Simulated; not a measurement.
**Single-point calculation, with input and output: Au**

The run: single-point calculation of Au (C2/m, 1 atom in the cell). Method and program: DFT PBE, scalar-relativistic, plane waves, PAW, no spin polarisation.

The structure derives from an entry of the Crystallography Open Database. It belongs to a series of runs on one base structure; here: band edges of the strained film's bulk. Figures and captions count atoms from 1; the log counts them from 0 in places.

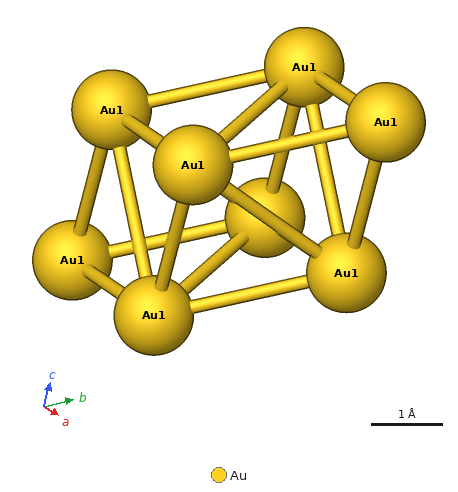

Figure 1. The structure as given in the input (ball-and-stick view of the reduced cell, seen slightly off an axis; atoms are numbered from 1 in the order of the input). An atom can appear more than once, as a periodic image.

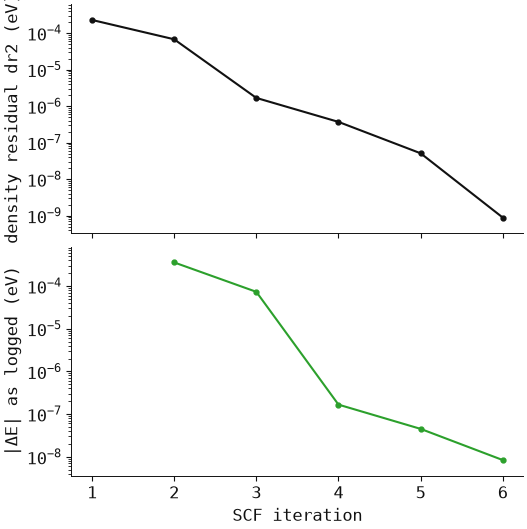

Figure 2. Convergence of the self-consistent field: density residual dr2 and size of the energy change against the SCF iteration. The residual falls at every step.

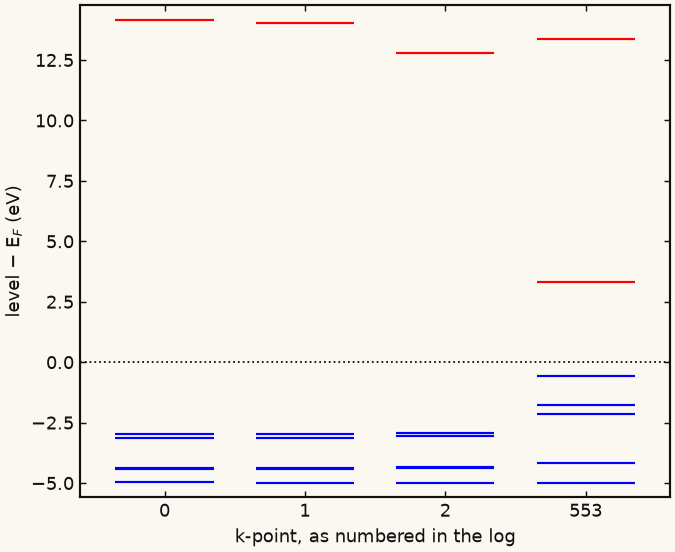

Figure 3. Kohn–Sham levels near the Fermi level (dotted) at the few k-points that the log prints; levels within 0.02 eV of each other stand side by side. The system is metallic on the full mesh.

The input and output of the run follow.

**The input**
```yaml
crystal:
  lattice:
    - [2.8569802877, -9.87825e-05, -0.0312675075]
    - [-1.428575692, 2.474365681, 0.0]
    - [1.4012706265, 0.8090239734, 2.4944949446]
  atoms:
    - { symbol: Au, position: [0.0, 0.0, 0.0] }
basis:
  ecutwfc: 420
kpoints:
  mp_grid: { grid: [12, 12, 14] }
hamiltonian:
  xc: pbe
scf:
  occupations: { method: gaussian, width: 0.1 }
output:
  forces: true
  stress: true
  eigenvalues: true
```

Run as:
```bash
dft run input.yaml --threads 1 --pin off --max-ram 2560MiB --backend cpu --events-out ev --progress --plain --runs-dir out
```

**What the program printed**
```
Engine: dft, x86_64-unknown-linux-gnu
Pseudopotentials: kind: paw
Pseudopotential: Au, paw, valence charge 19, recommended cutoff 420 eV (normal), Au.paw
Functional definition: PBE
  parameter kappa = 0.804
  parameter beta = 0.06672455060314922
  exchange = pbe_x(kappa = kappa, mu = beta*pi^2/3)
  correlation = pbe_c(beta = beta)
Crystal: 1 atoms, lattice volume = 17.778 Å³
Basis set: ecut = 420 eV, 337 PW (Γ), exchange–correlation on 40×40×40 points (8 copies of the dense FFT grid, shifted against one another)
Bands: 14, of which v1, the nominal top of the filled ones, is band 10 counted from 1 (9 counted from 0)
Symmetry: 4 space group operations
Space group: C2/m (ITA 12), of the structure as read, at distance tolerance 2.6e-5 Å
k-points: 554 of 2016
Non-local potential: Au, projectors of the file, l = 0: 3, l = 1: 2, l = 2: 2, l = 3: 1
PAW form: soft (Blöchl's): semilocal exchange-correlation on the pseudo side does not see the compensation charge
PAW one-centre angular grid: Au, 590 points (default); XC on 64 Gauss nodes
Initial density: superposition of atomic densities (neutral atoms: chi_scale 0, normalization atom), corrected by the library's trained network
Initial wavefunctions: pseudopotential atomic-orbital guess
Functional: x = pbe(κ = 0.804, μ = 0.2195149727645171), c = pbe(β = 0.06672455060314922)
SCF iter   1: F=—  HF=-13149.308483 eV  |F-HF|=—  |Δ(HF+E_count)|=         —  Δρ=1.93e-3  dr2=2.28e-4  ethr=1.77e-3  ⟨swp⟩=4.7  Hψ=38931  notcnv=0
preconditioner: auto → none  [metal: Δε(μ)=0.008 eV  Ē_g=15.644 eV  σ=0.100 eV  W_gap=0.05  n_scr=8 (ndim 8)  ℏωp=29.2 eV  f_vac=0.000  D(μ)=0.46/eV (n_scr^D=0)  sad-step TF]
SCF iter   2: F=—  HF=-13149.308841 eV  |F-HF|=—  |Δ(HF+E_count)|=   3.58e-4  Δρ=1.04e-3  dr2=6.74e-5  ethr=1.20e-6  ⟨swp⟩=2.2  Hψ=15582  notcnv=0
SCF iter   3: F=—  HF=-13149.308915 eV  |F-HF|=—  |Δ(HF+E_count)|=   7.32e-5  Δρ=1.09e-4  dr2=1.67e-6  ethr=3.55e-7  ⟨swp⟩=2.1  Hψ=10735  notcnv=0
SCF iter   4: F=—  HF=-13149.308915 eV  |F-HF|=—  |Δ(HF+E_count)|=   1.66e-7  Δρ=4.91e-5  dr2=3.68e-7  ethr=8.81e-9  ⟨swp⟩=2.4  Hψ=11598  notcnv=0
iter 5 did not close the SCF: its close was put off for the readings that it lacked (scf_convergence_deferred on its scf_iter line)
SCF iter   5: F=-13149.308915 eV  HF=-13149.308915 eV  |F-HF|=3.16e-8  |Δ(HF+E_count)|=   4.48e-8  Δρ=1.91e-5  dr2=5.08e-8  ethr=1.93e-9  ⟨swp⟩=2.0  Hψ=10549  notcnv=0
SCF iter   6: F=-13149.308915 eV  HF=-13149.308915 eV  |F-HF|=4.17e-10  |Δ(HF+E_count)|=   8.32e-9  Δρ=2.82e-6  dr2=8.80e-10  ethr=2.68e-10  ⟨swp⟩=2.9  Hψ=27150  notcnv=0
SCF 1 converged in 6 iterations: F = -13149.308915 eV  dr2 = 8.80e-10
  greatest PAW one-centre occupation: 1.000 electrons in one spin orbital (limit 2), on the Au atom at site 0 (counted from 0), in its partial waves of l = 0
SCF converged after 6 iterations
Free energy (F): -13149.308915 eV
Harris-Foulkes:  -13149.308915 eV  (|F-HF|=4.17e-10)
Internal energy: -13149.306597 eV  (E = F + TS)
E sigma→0 (E₀):  -13149.307756 eV
Entropy (-TS):   -0.002318 eV (-2.318 meV/atom)
Fermi energy:    19.552964 eV
--- Per-component energies (eV) ---
  E_band       = -225.513627
  E_kinetic    = 604.380097
  E_local      = -1771.572813  (includes V_loc(G=0)·N_el)
  E_nonlocal   = 74.270468
  E_hartree    = 751.960576
  E_xc         = -227.824585
  E_vxc        = -274.984223  (∫ρ·V_xc dr)
  E_paw        = -9706.704661  (= ΣΔE_a)
  E_vpaw       = -361.528249  (= ΣTr[D̂ρ^β])
  E_aug_tail   = 0.001434  (compensation charges beyond the density's cutoff)
  E_ewald      = -2873.817113
  E_smearing   = -0.002318  (= −TS)
  E_closure    = 0.000000  (closes the sum)
  Σ components = -13149.308915   (vs F -13149.308915, Δ=0.00e0)
--- Forces (eV/Å), atoms counted from 1 ---
  atom   1  Au    -0.00000000     0.00000000     0.00000000
  max |Σ_I F_I| component: 2.47e-32 eV/Å
--- Stress (GPa, compression-positive) ---
        3.430098      -0.035467      -0.033253
       -0.035467       3.471051      -0.019198
       -0.033253      -0.019198       0.051504
  P = ⅓ Tr σ = 2.3176 GPa (23.176 kbar)
--- Band table (eV; the first three rows and the last of 554) ---
  k-point 0: bands = ["-85.8252", "-37.1943", "-37.1926", "-37.1678", "10.0560", "14.5935", "15.1239", "15.1668", "16.4225", "16.5780", "33.7133", "36.4550", "38.5507", "38.7587"]
  k-point 1: bands = ["-85.8249", "-37.1953", "-37.1934", "-37.1748", "10.2028", "14.5747", "15.1463", "15.1854", "16.4344", "16.5785", "33.5651", "35.8100", "38.7388", "38.9188"]
  k-point 2: bands = ["-85.8240", "-37.1996", "-37.1954", "-37.1931", "10.6197", "14.5487", "15.1912", "15.2192", "16.4956", "16.6035", "32.3599", "35.2948", "39.2541", "39.4026"]
  k-point 553: bands = ["-85.8133", "-37.4092", "-37.2346", "-37.1936", "12.6095", "14.5383", "15.3766", "17.4208", "17.7776", "18.9898", "22.8639", "32.9159", "35.4031", "36.4771"]
```

**Key numbers**

```tsv
quantity	value
outcome	converged
space group (tolerance 0.01 Å)	C2/m (12)
electrons treated	19
free energy	−13149.3089 eV
Fermi energy	19.553 eV
gap on the k-point mesh	none (metallic)
pressure	2.32 GPa
largest force (length of the vector)	under 0.001 eV/Å
hardware	1 thread of Intel Xeon @ 2.50GHz (Skylake/Cascade Lake), 32 GiB of memory available, shared host
wall time	7.8 s
peak memory	0.44 GiB
```

**Remarks**

Spin–orbit coupling is left out, which matters for Au.
